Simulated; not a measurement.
**CaPd: single-point calculation**

- system: CaPd (2 atoms in the cell)
- method: DFT PBEsol, scalar-relativistic, plane waves, PAW, no spin polarisation

The structure derives from a Materials Project entry. It belongs to a series of runs on one base structure; here: strain -0.030 along x and y, -0.030 along z, atoms carried along. Figures and captions count atoms from 1; the log counts them from 0 in places.

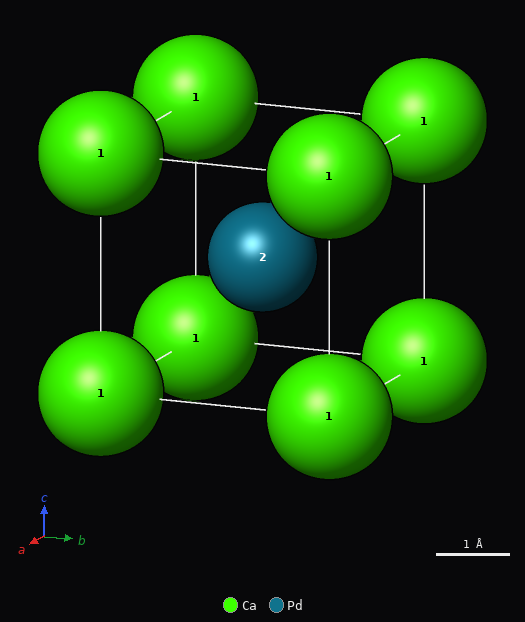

Fig. 1: The structure (spheres-only view of the cell of the calculation, seen slightly off an axis; atoms are numbered from 1 in the order of the input).

## Summary

```json
{"quantity": "outcome", "value": "converged"}
{"quantity": "space group (tolerance 0.01 Å)", "value": "Pm-3m (221)"}
{"quantity": "electrons treated", "value": "28"}
{"quantity": "free energy", "value": "−8701.5891 eV"}
{"quantity": "Fermi energy", "value": "13.043 eV"}
{"quantity": "gap on the k-point mesh", "value": "none (metallic)"}
{"quantity": "pressure", "value": "4.20 GPa"}
{"quantity": "largest force (length of the vector)", "value": "under 0.001 eV/Å"}
{"quantity": "hardware", "value": "1 thread of an x86-64 CPU, shared host"}
{"quantity": "wall time", "value": "3.6 s"}
{"quantity": "peak memory", "value": "0.41 GiB"}
```

## The input
```yaml
crystal:
  lattice:
    - [3.4005149156, 0.0, 0.0]
    - [0.0, 3.4005149156, 0.0]
    - [0.0, 0.0, 3.4005149156]
  atoms:
    - { symbol: Ca, position: [0.0, 0.0, 0.0] }
    - { symbol: Pd, position: [0.5, 0.5, 0.5] }
basis:
  ecutwfc: 420
kpoints:
  mp_grid: { grid: [14, 14, 14] }
hamiltonian:
  xc: pbesol
scf:
  occupations: { method: gaussian, width: 0.15 }
output:
  forces: true
  stress: true
  eigenvalues: true
```

Launched with:
```bash
dft run input.yaml --threads 1 --pin off --max-ram 1228MiB --backend cpu --events-out ev --progress --plain --runs-dir out
```

## The program's output
```
Engine: dft, x86_64-unknown-linux-gnu
Pseudopotentials: kind: paw
Pseudopotential: Ca, paw, valence charge 10, recommended cutoff 420 eV (normal), Ca.paw
Pseudopotential: Pd, paw, valence charge 18, recommended cutoff 420 eV (normal), Pd.paw
Functional definition: PBEsol
  exchange = pbesol_x
  correlation = pbesol_c
Crystal: 2 atoms, lattice volume = 39.322 Å³
Basis set: ecut = 420 eV, 751 PW (Γ), exchange–correlation on 48×48×48 points (8 copies of the dense FFT grid, shifted against one another)
Bands: 18, of which v1, the nominal top of the filled ones, is band 14 counted from 1 (13 counted from 0)
Symmetry: 48 space group operations
Space group: Pm-3m (ITA 221), of the structure as read, at distance tolerance 3.4e-5 Å
k-points: 120 of 2744
Non-local potential: Ca, projectors of the file, l = 0: 3, l = 1: 2, l = 2: 2
Non-local potential: Pd, projectors of the file, l = 0: 2, l = 1: 2, l = 2: 2, l = 3: 1
PAW form: soft (Blöchl's): semilocal exchange-correlation on the pseudo side does not see the compensation charge
PAW frozen core: Ca, regenerated for the run's functional, and the local potential with it (the file was generated under x = pbe(κ = 0.804, μ = 0.2195149727645171), c = pbe(β = 0.06672455060314922))
PAW frozen core: Pd, regenerated for the run's functional, and the local potential with it (the file was generated under x = pbe(κ = 0.804, μ = 0.2195149727645171), c = pbe(β = 0.06672455060314922))
PAW one-centre angular grid: Ca, 110 points (default); XC on 64 Gauss nodes
PAW one-centre angular grid: Pd, 590 points (default); XC on 64 Gauss nodes
Initial density: superposition of atomic densities (neutral atoms: chi_scale 0, normalization atom), corrected by the library's trained network
Initial wavefunctions: pseudopotential atomic-orbital guess
Functional: x = pbesol(κ = 0.804, μ = 0.12345679012345678), c = pbesol(β = 0.046)
SCF iter   1: F=—  HF=-8701.600528 eV  |F-HF|=—  |Δ(HF+E_count)|=         —  Δρ=9.27e-3  dr2=3.93e-2  ethr=1.77e-3  ⟨swp⟩=6.0  Hψ=11511  notcnv=0
preconditioner: auto → none  [metal: Δε(μ)=0.008 eV  Ē_g=11.920 eV  σ=0.150 eV  W_gap=0.03  n_scr=6 (ndim 8)  ℏωp=25.1 eV  f_vac=0.000  D(μ)=0.55/eV (n_scr^D=0)  sad-step TF]
SCF iter   2: F=—  HF=-8701.593368 eV  |F-HF|=—  |Δ(HF+E_count)|=   7.16e-3  Δρ=6.53e-3  dr2=2.33e-2  ethr=1.40e-4  ⟨swp⟩=1.0  Hψ=3120  notcnv=0
SCF iter   3: F=—  HF=-8701.591835 eV  |F-HF|=—  |Δ(HF+E_count)|=   1.53e-3  Δρ=4.77e-3  dr2=1.36e-2  ethr=8.34e-5  ⟨swp⟩=2.0  Hψ=2881  notcnv=0
SCF iter   4: F=—  HF=-8701.589396 eV  |F-HF|=—  |Δ(HF+E_count)|=   2.44e-3  Δρ=1.65e-3  dr2=1.62e-3  ethr=4.86e-5  ⟨swp⟩=1.7  Hψ=2385  notcnv=0
SCF iter   5: F=—  HF=-8701.589102 eV  |F-HF|=—  |Δ(HF+E_count)|=   2.94e-4  Δρ=2.27e-4  dr2=2.86e-5  ethr=5.79e-6  ⟨swp⟩=2.0  Hψ=2663  notcnv=0
SCF iter   6: F=—  HF=-8701.589119 eV  |F-HF|=—  |Δ(HF+E_count)|=   1.69e-5  Δρ=7.72e-6  dr2=3.05e-8  ethr=3.57e-10  ⟨swp⟩=4.5  Hψ=11156  notcnv=0
SCF iter   7: F=-8701.589119 eV  HF=-8701.589119 eV  |F-HF|=1.46e-11  |Δ(HF+E_count)|=   2.51e-9  Δρ=7.21e-7  dr2=9.42e-11  ethr=1.09e-10  ⟨swp⟩=2.0  Hψ=6676  notcnv=0
SCF 1 converged in 7 iterations: F = -8701.589119 eV  dr2 = 9.42e-11
  greatest PAW one-centre occupation: 0.999 electrons in one spin orbital (limit 2), on the Pd atom at site 1 (counted from 0), in its partial waves of l = 0
SCF converged after 7 iterations
Free energy (F): -8701.589119 eV
Harris-Foulkes:  -8701.589119 eV  (|F-HF|=1.46e-11)
Internal energy: -8701.583339 eV  (E = F + TS)
E sigma→0 (E₀):  -8701.586229 eV
Entropy (-TS):   -0.005780 eV (-2.890 meV/atom)
Fermi energy:    13.042564 eV
--- Per-component energies (eV) ---
  E_band       = -340.842258
  E_kinetic    = 798.129110
  E_local      = -2953.408862  (includes V_loc(G=0)·N_el)
  E_nonlocal   = 284.109598
  E_hartree    = 1155.545562
  E_xc         = -305.007804
  E_vxc        = -383.462911  (∫ρ·V_xc dr)
  E_paw        = -4523.010959  (= ΣΔE_a)
  E_vpaw       = -397.300038  (= ΣTr[D̂ρ^β])
  E_aug_tail   = 0.000188  (compensation charges beyond the density's cutoff)
  E_ewald      = -3158.361491
  E_core_change = 0.421318  (= ΣΔE_core)
  E_smearing   = -0.005780  (= −TS)
  E_closure    = 0.000000  (closes the sum)
  Σ components = -8701.589119   (vs F -8701.589119, Δ=0.00e0)
--- Forces (eV/Å), atoms counted from 1 ---
  atom   1  Ca    -0.00000000     0.00000000    -0.00000000
  atom   2  Pd     0.00000000     0.00000000    -0.00000000
  max |Σ_I F_I| component: 1.20e-29 eV/Å
--- Stress (GPa, compression-positive) ---
        4.198414      -0.000000       0.000000
       -0.000000       4.198414       0.000000
        0.000000       0.000000       4.198414
  P = ⅓ Tr σ = 4.1984 GPa (41.984 kbar)
--- Band table (eV; the first three rows and the last of 120) ---
  k-point 0: bands = ["-71.0447", "-36.8066", "-36.8066", "-36.8066", "-27.0115", "-8.0192", "-8.0192", "-8.0192", "7.5257", "9.2859", "9.2859", "10.8659", "10.8659", "10.8659", "16.1796", "16.1796", "19.2238", "19.2238"]
  k-point 1: bands = ["-71.0447", "-36.8076", "-36.8065", "-36.8065", "-27.0098", "-8.0379", "-8.0182", "-8.0182", "7.6122", "9.3080", "9.3309", "10.8522", "10.8522", "10.8739", "16.1366", "16.1670", "18.9087", "18.9087"]
  k-point 2: bands = ["-71.0446", "-36.8104", "-36.8063", "-36.8063", "-27.0050", "-8.0897", "-8.0152", "-8.0152", "7.8651", "9.3710", "9.4610", "10.8143", "10.8143", "10.8967", "16.0146", "16.0772", "18.3300", "18.3300"]
  k-point 119: bands = ["-71.0423", "-36.8224", "-36.8224", "-36.8224", "-26.9198", "-8.2844", "-8.2844", "-8.2844", "10.0146", "10.0146", "10.0146", "11.5588", "11.5588", "13.3406", "13.3406", "13.3406", "18.1410", "19.9411"]
```

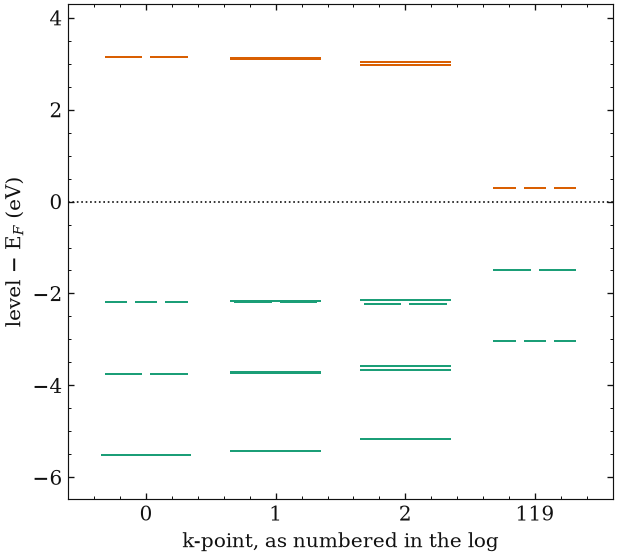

Fig. 2: Kohn–Sham levels near the Fermi level (dotted) at the few k-points that the log prints; levels within 0.02 eV of each other stand side by side. The system is metallic on the full mesh.
